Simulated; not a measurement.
# AlTeH3NF: one molecule under many settings

Aim: run AlTeH3NF under a spread of inputs, and see what each costs and gives.

Program: an electronic-structure code, Gaussian basis. Level of theory: the settings change from run to run. These are calculated values, not measurements.

### 1 The geometry

The geometry comes from an earlier relaxation with PBE0-D4/def2-TZVP; it is a stationary point, not always the lowest conformer. Te takes a core potential in def2 sets; no spin-orbit term is included.

SMILES `[NH2][Al]([F])[TeH]`, 7 atoms, charge 0, spin multiplicity 1.

Atoms are counted from 1 here; the program's logs count them from 0.

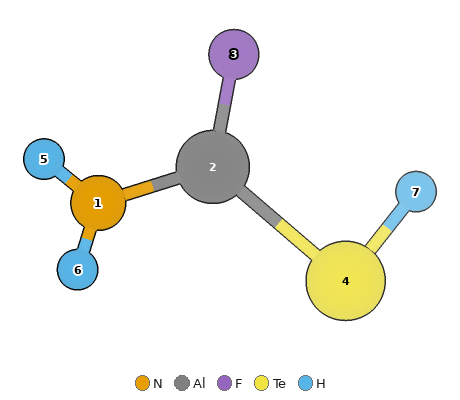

The geometry (nitrogen amber, aluminium grey, fluorine purple, tellurium yellow, hydrogen blue); atoms are numbered from 1 in the order of the file.

### 2 B3LYP/def2-TZVPD

Options: D4 dispersion.

in.yaml

```yaml
crystal:
  periodic: [false, false, false]
  atoms:
    - {symbol: N, position_ang: [-0.734070, 0.872081, 1.039555]}
    - {symbol: Al, position_ang: [0.355096, -0.038340, 0.008942]}
    - {symbol: F, position_ang: [1.973653, 0.033174, 0.313266]}
    - {symbol: Te, position_ang: [-0.469086, -1.446704, -1.910082]}
    - {symbol: H, position_ang: [-0.434458, 1.438300, 1.816689]}
    - {symbol: H, position_ang: [-1.734790, 0.906511, 0.940514]}
    - {symbol: H, position_ang: [1.104954, -1.832923, -2.254484]}
basis:
  gaussian: {orbitals: def2-TZVPD}
hamiltonian: {xc: {name: B3LYP}, dispersion: d4}
output: {forces: true}
```

Command:

```
> dft run in.yaml --threads 2 --pin off --events-out ev --progress --plain --max-ram 4352MiB
```

Output, shortened:

```text
Functional definition: B3LYP
  name "B3LYP"
  cite "Stephens, Devlin, Chabalowski & Frisch, J. Phys. Chem. 98, 11623 (1994) doi:10.1021/j100096a001"
  cite "Becke, Phys. Rev. A 38, 3098 (1988) doi:10.1103/PhysRevA.38.3098"
  cite "Lee, Yang & Parr, Phys. Rev. B 37, 785 (1988) doi:10.1103/PhysRevB.37.785"
  cite "Vosko, Wilk & Nusair, Can. J. Phys. 58, 1200 (1980) doi:10.1139/p80-159"
[...]
1286 factors; their error is unknown
[...]
mean field -18155.57816818 eV, -667.2051913877 hartree, gradient 6.6e-5 eV, S^2 0.000000; 0 other end points of the search recorded, 0 dependent functions left out
[...]
reference -18155.57844724 eV, -667.2052016430 hartree; 28, 28 occupied and 178, 178 virtual orbitals, 1286 factors
Total energy: -18155.82275153 eV, -667.2141796601 hartree
Atom 0 at    -0.734070     0.872081     1.039555 Å, force     0.002006     0.007730     0.010817 eV/Å
Atom 1 at     0.355096    -0.038340     0.008942 Å, force    -0.072026    -0.015768    -0.029630 eV/Å
Atom 2 at     1.973653     0.033174     0.313266 Å, force     0.172613     0.013126     0.038509 eV/Å
Atom 3 at    -0.469086    -1.446704    -1.910082 Å, force    -0.101621    -0.031733    -0.055006 eV/Å
Atom 4 at    -0.434458     1.438300     1.816689 Å, force    -0.012423     0.043640     0.054384 eV/Å
Atom 5 at    -1.734790     0.906511     0.940514 Å, force    -0.063338     0.016514     0.014006 eV/Å
Atom 6 at     1.104954    -1.832923    -2.254484 Å, force     0.074789    -0.033508    -0.033080 eV/Å
Dipole moment:    -0.375477     0.126049     0.111479 e Å
```

It took 7.5 s on 2 threads of Arm Neoverse V1, shared host; peak memory 0.54 GiB.

Largest force 0.177 eV/Å, dipole 1.98 D.

### 3 B2PLYP/def2-SVP

Options: high accuracy.

in.yaml, as its differences from that of step 2:

```diff
@@ -11,4 +11,5 @@
 basis:
-  gaussian: {orbitals: def2-TZVPD}
-hamiltonian: {xc: {name: B3LYP}, dispersion: d4}
+  gaussian: {orbitals: def2-SVP}
+hamiltonian: {xc: {name: B2PLYP}}
+accuracy: high
 output: {forces: true}
```

Same command.

Output, shortened:

```text
Functional definition: B2PLYP
  name "B2PLYP"
  cite "Grimme, J. Chem. Phys. 124, 034108 (2006) doi:10.1063/1.2148954"
  cite "Becke, Phys. Rev. A 38, 3098 (1988) doi:10.1103/PhysRevA.38.3098"
  cite "Lee, Yang & Parr, Phys. Rev. B 37, 785 (1988) doi:10.1103/PhysRevB.37.785"
[...]
1992 factors; integrals over basis functions are off by at most 3.4e-9 eV
[...]
mean field -18125.16025203 eV, -666.0873535871 hartree, gradient 5.4e-8 eV, S^2 0.000000; 0 other end points of the search recorded, 0 dependent functions left out
11 core orbitals not correlated: weight in the atoms' cores, before any rotation towards them, 1.000 or more for the frozen orbitals, at most 0.000 for the correlated occupied ones
reference -18125.16027670 eV, -666.0873544938 hartree; 17, 17 occupied and 59, 59 virtual orbitals, 1992 factors
second order -17.76906251 eV of doubles, -0.00000000 eV of singles
[...]
Total energy: -18129.95792358 eV, -666.2636647646 hartree
Atom 0 at    -0.734070     0.872081     1.039555 Å, force     0.114972    -0.121921    -0.141086 eV/Å
Atom 1 at     0.355096    -0.038340     0.008942 Å, force    -0.430092    -0.054613    -0.125304 eV/Å
Atom 2 at     1.973653     0.033174     0.313266 Å, force     0.615177     0.020198     0.105068 eV/Å
Atom 3 at    -0.469086    -1.446704    -1.910082 Å, force    -0.102571    -0.041578    -0.067964 eV/Å
Atom 4 at    -0.434458     1.438300     1.816689 Å, force     0.079954     0.201262     0.272383 eV/Å
Atom 5 at    -1.734790     0.906511     0.940514 Å, force    -0.356195     0.036985    -0.001633 eV/Å
Atom 6 at     1.104954    -1.832923    -2.254484 Å, force     0.078755    -0.040334    -0.041463 eV/Å
Dipole moment:    -0.346821     0.187212     0.192769 e Å
```

Wall time 17 s (2 threads of Arm Neoverse V1, shared host).

Largest force 0.624 eV/Å, dipole 2.11 D.

### 4 PBEsol/def2-mTZVPP

This run has multiplicity 3, D3(BJ) with three-body dispersion, the search for lower states set to light.

in.yaml, as its differences from that of step 3:

```diff
@@ -11,5 +11,6 @@
 basis:
-  gaussian: {orbitals: def2-SVP}
-hamiltonian: {xc: {name: B2PLYP}}
-accuracy: high
+  gaussian: {orbitals: def2-mTZVPP}
+magnetization: {spin_polarized: true, initial_magnetization: 2}
+hamiltonian: {xc: {name: PBEsol}, dispersion: d3bjatm}
+scf: {lower_state_search: light}
 output: {forces: true}
```

Same command.

Output, shortened:

```text
Functional definition: PBEsol
  name "PBEsol"
  cite "Perdew et al., Phys. Rev. Lett. 100, 136406 (2008) doi:10.1103/PhysRevLett.100.136406"
  cite "Perdew, Burke & Ernzerhof, Phys. Rev. Lett. 77, 3865 (1996) doi:10.1103/PhysRevLett.77.3865"
  parent pbesol
[...]
1071 factors; their error is unknown
[...]
mean field -18105.11304314 eV, -665.3506322489 hartree, gradient 1.2e-5 eV, S^2 2.001934; 8 other end points of the search recorded, 0 dependent functions left out
[...]
reference -18105.11308683 eV, -665.3506338546 hartree; 29, 27 occupied and 92, 94 virtual orbitals, 1071 factors
Total energy: -18105.17888035 eV, -665.3530517219 hartree
Atom 0 at    -0.734070     0.872081     1.039555 Å, force    -0.677876     0.096624     0.065387 eV/Å
Atom 1 at     0.355096    -0.038340     0.008942 Å, force     1.344070     0.384902     0.579872 eV/Å
Atom 2 at     1.973653     0.033174     0.313266 Å, force     1.229554     0.175460     0.417994 eV/Å
Atom 3 at    -0.469086    -1.446704    -1.910082 Å, force    -2.752707    -1.086790    -1.694435 eV/Å
Atom 4 at    -0.434458     1.438300     1.816689 Å, force     0.208961     0.367674     0.500357 eV/Å
Atom 5 at    -1.734790     0.906511     0.940514 Å, force    -0.712072     0.101475     0.039032 eV/Å
Atom 6 at     1.104954    -1.832923    -2.254484 Å, force     1.360069    -0.039345     0.091793 eV/Å
Dipole moment:    -0.632000     0.082275     0.032487 e Å
```

It took 9.5 s on 2 threads of Arm Neoverse V1, shared host.

Largest force 3.410 eV/Å, dipole 3.07 D, ⟨S²⟩ 2.002.

### 5 B97M-V/def2-TZVP

in.yaml, as its differences from that of step 4:

```diff
@@ -11,6 +11,4 @@
 basis:
-  gaussian: {orbitals: def2-mTZVPP}
-magnetization: {spin_polarized: true, initial_magnetization: 2}
-hamiltonian: {xc: {name: PBEsol}, dispersion: d3bjatm}
-scf: {lower_state_search: light}
+  gaussian: {orbitals: def2-TZVP}
+hamiltonian: {xc: {name: B97M-V}}
 output: {forces: true}
```

The command is unchanged.

Output, shortened:

```text
Functional definition: B97M-V
  name "B97M-V"
  cite "Mardirossian & Head-Gordon, J. Chem. Phys. 142, 074111 (2015) doi:10.1063/1.4907719"
  cite "Becke, J. Chem. Phys. 107, 8554 (1997) doi:10.1063/1.475007"
  cite "Vydrov & Van Voorhis, J. Chem. Phys. 133, 244103 (2010) doi:10.1063/1.3521275"
  # Of w^i u^j: cxij and so on, Table III.
[...]
  gx(w, u) = cx00 + cx01*u + cx02*u^2 + (cx10 + cx11*u)*w
  gss(w, u) = css00 + css02*u^2 + css10*w + (css32*w^3 + css42*w^4)*u^2
  gos(w, u) = cos00 + cos01*u + cos03*u^3 + cos10*w + cos32*w^3*u^2
[...]
      + integral(e_c_pw_mod_opposite_spin*gos(b97_w_opposite, b97_u_opposite)) + vv10(b, c)
1088 factors; their error is unknown
[...]
mean field -18149.20856114 eV, -666.9711126464 hartree, gradient 8.3e-6 eV, S^2 0.000000; 0 other end points of the search recorded, 0 dependent functions left out
[...]
reference -18149.20862173 eV, -666.9711148732 hartree; 28, 28 occupied and 139, 139 virtual orbitals, 1088 factors
Total energy: -18149.20862173 eV, -666.9711148732 hartree
Atom 0 at    -0.734070     0.872081     1.039555 Å, force     0.017923     0.018178     0.026152 eV/Å
Atom 1 at     0.355096    -0.038340     0.008942 Å, force     0.106302     0.077255     0.113591 eV/Å
Atom 2 at     1.973653     0.033174     0.313266 Å, force    -0.186501    -0.001608    -0.027745 eV/Å
Atom 3 at    -0.469086    -1.446704    -1.910082 Å, force    -0.054378    -0.003330    -0.012740 eV/Å
Atom 4 at    -0.434458     1.438300     1.816689 Å, force    -0.117948    -0.088881    -0.132360 eV/Å
Atom 5 at    -1.734790     0.906511     0.940514 Å, force     0.174899     0.030214     0.065425 eV/Å
Atom 6 at     1.104954    -1.832923    -2.254484 Å, force     0.059703    -0.031827    -0.032324 eV/Å
Dipole moment:    -0.374816     0.132557     0.120072 e Å
```

It took 11 s on 2 threads of Arm Neoverse V1, shared host.

Largest force 0.198 eV/Å, dipole 1.99 D.

### 6 PBE0/ANO-RCC-VTZP

This run has charge +1, multiplicity 2, D4 dispersion, the search for lower states set to off.

in.yaml, as its differences from that of step 5:

```diff
@@ -11,4 +11,7 @@
 basis:
-  gaussian: {orbitals: def2-TZVP}
-hamiltonian: {xc: {name: B97M-V}}
+  gaussian: {orbitals: ANO-RCC-VTZP}
+total_charge: 1
+magnetization: {spin_polarized: true, initial_magnetization: 1}
+hamiltonian: {xc: {name: PBE0}, dispersion: d4}
+scf: {lower_state_search: off}
 output: {forces: true}
```

Same command.

Output, shortened:

```text
Functional definition: PBE0
  name "PBE0"
  cite "Adamo & Barone, J. Chem. Phys. 110, 6158 (1999) doi:10.1063/1.478522"
  cite "Perdew, Burke & Ernzerhof, Phys. Rev. Lett. 77, 3865 (1996) doi:10.1103/PhysRevLett.77.3865"
  parent pbe
[...]
1789 factors; their error is unknown
[...]
mean field -195716.25344299 eV, -7192.4396527885 hartree, gradient 3.2e-6 eV, S^2 0.760359; 0 other end points of the search recorded, 0 dependent functions left out
[...]
reference -195716.25348976 eV, -7192.4396545072 hartree; 42, 41 occupied and 162, 163 virtual orbitals, 1789 factors
Total energy: -195716.36855191 eV, -7192.4438829632 hartree
Relativity: scalar
Atom 0 at    -0.734070     0.872081     1.039555 Å, force    -0.293940    -0.292295    -0.413976 eV/Å
Atom 1 at     0.355096    -0.038340     0.008942 Å, force     1.106793     0.813342     1.190661 eV/Å
Atom 2 at     1.973653     0.033174     0.313266 Å, force    -0.438213    -0.219378    -0.337956 eV/Å
Atom 3 at    -0.469086    -1.446704    -1.910082 Å, force    -0.432500    -0.422419    -0.602579 eV/Å
Atom 4 at    -0.434458     1.438300     1.816689 Å, force     0.100251     0.095182     0.129791 eV/Å
Atom 5 at    -1.734790     0.906511     0.940514 Å, force    -0.170948     0.066722     0.070044 eV/Å
Atom 6 at     1.104954    -1.832923    -2.254484 Å, force     0.128557    -0.041156    -0.035985 eV/Å
Dipole moment:    -0.559586     0.103940     0.056070 e Å
Checks for a lower state left out: stability, starts, cluster_reference, orbital_swaps, neighbouring_geometries, increment
```

It took 23 s on 2 threads of Arm Neoverse V1, shared host; peak memory 0.98 GiB.

Largest force 1.818 eV/Å, ⟨S²⟩ 0.760.

### 7 RPBE/STO-3G

Options: unrestricted orbitals, the search for lower states set to light.

in.yaml, as its differences from that of step 6:

```diff
@@ -11,7 +11,6 @@
 basis:
-  gaussian: {orbitals: ANO-RCC-VTZP}
-total_charge: 1
-magnetization: {spin_polarized: true, initial_magnetization: 1}
-hamiltonian: {xc: {name: PBE0}, dispersion: d4}
-scf: {lower_state_search: off}
+  gaussian: {orbitals: STO-3G}
+magnetization: {spin_polarized: true, initial_magnetization: 0}
+hamiltonian: {xc: {name: RPBE}}
+scf: {lower_state_search: light}
 output: {forces: true}
```

Same command.

Output, shortened:

```text
Functional definition: RPBE
  name "RPBE"
  cite "Hammer, Hansen & Nørskov, Phys. Rev. B 59, 7413 (1999) doi:10.1103/PhysRevB.59.7413"
  cite "Perdew, Burke & Ernzerhof, Phys. Rev. Lett. 77, 3865 (1996) doi:10.1103/PhysRevLett.77.3865"
[...]
559 factors; integrals over basis functions are off by at most 6.5e-5 eV
[...]
mean field -188923.16599495 eV, -6942.7982935931 hartree, gradient 9.6e-6 eV, S^2 0.000000; 0 other end points of the search recorded, 0 dependent functions left out
[...]
reference -188923.16601723 eV, -6942.7982944120 hartree; 42, 42 occupied and 7, 7 virtual orbitals, 559 factors
Total energy: -188923.16601723 eV, -6942.7982944120 hartree
Atom 0 at    -0.734070     0.872081     1.039555 Å, force     1.639662    -1.407339    -1.591356 eV/Å
Atom 1 at     0.355096    -0.038340     0.008942 Å, force    -0.303047     0.120181     0.119413 eV/Å
Atom 2 at     1.973653     0.033174     0.313266 Å, force    -0.005491     0.028800     0.037062 eV/Å
Atom 3 at    -0.469086    -1.446704    -1.910082 Å, force     0.062361     0.179098     0.232210 eV/Å
Atom 4 at    -0.434458     1.438300     1.816689 Å, force     0.478685     1.078952     1.463175 eV/Å
Atom 5 at    -1.734790     0.906511     0.940514 Å, force    -1.895815     0.106508    -0.127826 eV/Å
Atom 6 at     1.104954    -1.832923    -2.254484 Å, force     0.023644    -0.106200    -0.132677 eV/Å
Dipole moment:     0.206826     0.344244     0.462080 e Å
```

Wall time 1.6 s (2 threads of Arm Neoverse V1, shared host).

Largest force 2.684 eV/Å, dipole 2.94 D, ⟨S²⟩ 0.000.

### 8 revPBE/def2-mTZVP

Options: atoms shaken by 0.03 Å, the search for lower states set to full.

in.yaml

```yaml
crystal:
  periodic: [false, false, false]
  atoms:
    - {symbol: N, position_ang: [-0.754218, 0.924105, 1.019534]}
    - {symbol: Al, position_ang: [0.312890, -0.042428, -0.043595]}
    - {symbol: F, position_ang: [1.993793, 0.023484, 0.312857]}
    - {symbol: Te, position_ang: [-0.488376, -1.453127, -1.908151]}
    - {symbol: H, position_ang: [-0.436492, 1.450001, 1.803221]}
    - {symbol: H, position_ang: [-1.721411, 0.877711, 0.954963]}
    - {symbol: H, position_ang: [1.130185, -1.837653, -2.200484]}
basis:
  gaussian: {orbitals: def2-mTZVP}
hamiltonian: {xc: {name: revPBE}}
scf: {lower_state_search: full}
output: {forces: true}
```

Same command.

Output, shortened:

```text
Functional definition: revPBE
  name "revPBE"
  cite "Zhang & Yang, Phys. Rev. Lett. 80, 890 (1998) doi:10.1103/PhysRevLett.80.890"
  cite "Perdew, Burke & Ernzerhof, Phys. Rev. Lett. 77, 3865 (1996) doi:10.1103/PhysRevLett.77.3865"
[...]
1004 factors; their error is unknown
[...]
mean field -18149.84380778 eV, -666.9944575299 hartree, gradient 1.6e-5 eV, S^2 0.000000; 0 other end points of the search recorded, 0 dependent functions left out
[...]
reference -18149.84385954 eV, -666.9944594320 hartree; 28, 28 occupied and 77, 77 virtual orbitals, 1004 factors
Total energy: -18149.84385954 eV, -666.9944594320 hartree
Atom 0 at    -0.754218     0.924105     1.019534 Å, force     2.098146    -0.723883    -0.950388 eV/Å
Atom 1 at     0.312890    -0.042428    -0.043595 Å, force     1.128520     0.633207     1.044414 eV/Å
Atom 2 at     1.993793     0.023484     0.312857 Å, force    -0.793762    -0.039267    -0.234012 eV/Å
Atom 3 at    -0.488376    -1.453127    -1.908151 Å, force    -0.232279    -0.469194    -0.649274 eV/Å
Atom 4 at    -0.436492     1.450001     1.803221 Å, force     0.230037     0.540899     0.783637 eV/Å
Atom 5 at    -1.721411     0.877711     0.954963 Å, force    -2.389872     0.071488     0.017976 eV/Å
Atom 6 at     1.130185    -1.837653    -2.200484 Å, force    -0.040789    -0.013249    -0.012353 eV/Å
Dipole moment:    -0.468704     0.057253     0.047359 e Å
```

Wall time 2.2 s (2 threads of Arm Neoverse V1, shared host).

Largest force 2.414 eV/Å, dipole 2.28 D.

### 9 All runs side by side

| level | charge | multiplicity | geometry | functions | energy (eV) | time |
| --- | --- | --- | --- | --- | --- | --- |
| B3LYP/def2-TZVPD | 0 | 1 | relaxed | 206 | -18155.823 | 7.5 s |
| B2PLYP/def2-SVP | 0 | 1 | relaxed | 87 | -18129.958 | 17 s |
| PBEsol/def2-mTZVPP | 0 | 3 | relaxed | 121 | -18105.179 | 9.5 s |
| B97M-V/def2-TZVP | 0 | 1 | relaxed | 167 | -18149.209 | 11 s |
| PBE0/ANO-RCC-VTZP | 1 | 2 | relaxed | 204 | -195716.369 | 23 s |
| RPBE/STO-3G | 0 | 1 | relaxed | 49 | -188923.166 | 1.6 s |
| revPBE/def2-mTZVP | 0 | 1 | shaken | 105 | -18149.844 | 2.2 s |

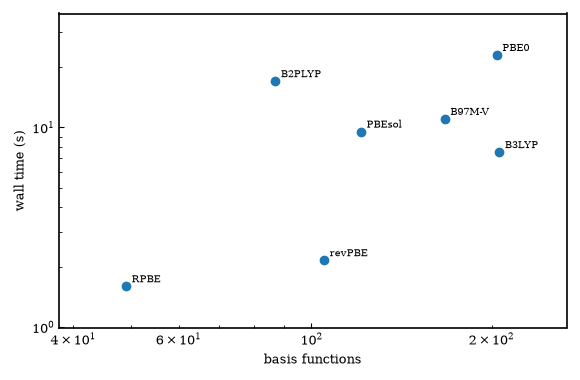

Wall time against the number of basis functions (shared host).

### 10 Summary of results

| quantity | value |
| --- | --- |
| runs | 7 |
| quickest | RPBE/STO-3G, 1.6 s |
| slowest | PBE0/ANO-RCC-VTZP, 23 s |
| spread of total energies, same state and geometry | 170793.2 eV |
| dipole, same state and geometry | 1.98 to 2.94 D |

**Reading.** Run time spans a factor of 14, from RPBE/STO-3G to PBE0/ANO-RCC-VTZP. Total energies of the same state differ by 170793 eV between levels (basis, cores and relativity included), so only differences within one level mean anything. At the PBE0-D4/def2-TZVP geometry and in the same state, other levels leave forces up to 2.68 eV/Å (RPBE/STO-3G). The dipole changes by 49 % between the lowest and highest value.
